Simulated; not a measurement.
Run report: SiHClO₂, single-point calculation

System: SiHClO₂, SMILES O=[Si](O)Cl.
Method: RKS r2SCAN-D4/def2-TZVPP.

The geometry is a minimum found at another level. The geometry comes from this level: PBE0-D4/def2-TZVP.

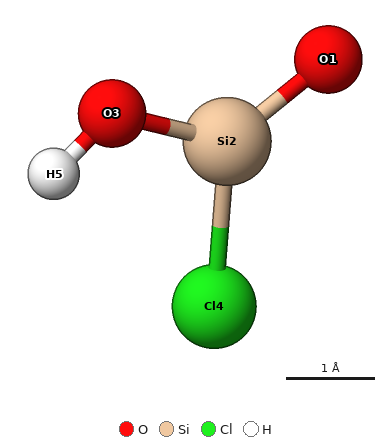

*The structure as given in the input (ball-and-stick view, seen at a tilt; atoms are numbered from 1 in the order of the input).*

## The input
```yaml
crystal:
  periodic: [false, false, false]
  atoms:
    - {symbol: O, position_ang: [-0.788270, -1.693851, 0.753118]}
    - {symbol: Si, position_ang: [-0.305839, -0.405664, 0.141399]}
    - {symbol: O, position_ang: [1.174841, 0.212612, 0.263569]}
    - {symbol: Cl, position_ang: [-1.433856, 0.839641, -0.980641]}
    - {symbol: H, position_ang: [1.353124, 1.047262, -0.177454]}
basis:
  gaussian: {orbitals: def2-TZVPP}
hamiltonian: {xc: r2scan, dispersion: d4}
```

Machine: 2 threads of Arm Neoverse V1, 23 GiB of memory available, shared host.

Launch command:
```bash
dft run in.yaml --threads 2 --pin off --events-out ev --progress --plain --max-ram 4352MiB
```

## Log
```
Functional definition: r2SCAN
  name "r2SCAN"
  cite "Furness, Kaplan, Ning, Perdew & Sun, J. Phys. Chem. Lett. 11, 8208 (2020) doi:10.1021/acs.jpclett.0c02405"
  cite "Furness, Kaplan, Ning, Perdew & Sun, J. Phys. Chem. Lett. 11, 9248 (2020) doi:10.1021/acs.jpclett.0c03077"
  parent r2scan
  parameter k0 = 0.174
  parameter k1 = 0.065
  parameter a1 = 4.9479
  exchange = r2scan_x(k0 = k0, k1 = k1, a1 = a1)
  correlation = r2scan_c
943 factors; their error is unknown
mean field evaluation 1: about -24500.0311 eV, gradient 8.7e1 eV
mean field evaluation 2: about -24379.6324 eV, gradient 2.2e2 eV
mean field evaluation 4: about -24511.5359 eV, gradient 2.7e1 eV
mean field evaluation 8: about -24512.6602 eV, gradient 3.2e-1 eV
mean field evaluation 16: about -24512.6361 eV, gradient 1.5e-4 eV
mean field -24512.63609318 eV, -900.8227611630 hartree, gradient 6.1e-5 eV, S^2 0.000000; 0 other end points of the search recorded, 0 dependent functions left out
reference -24512.63610239 eV, -900.8227615014 hartree; 24, 24 occupied and 136, 136 virtual orbitals, 943 factors
Total energy: -24512.66267168 eV, -900.8237379047 hartree
```

## Results in brief

| quantity | value |
| --- | --- |
| outcome | converged |
| total energy | −24512.6627 eV |
| mean-field energy | −24512.6361 eV |
| dispersion energy | −0.0266 eV |
| SCF solution under orbital rotations | stable |
| wall time | 4.2 s (CPU time 7.3 s) |
| peak memory | 0.19 GiB |
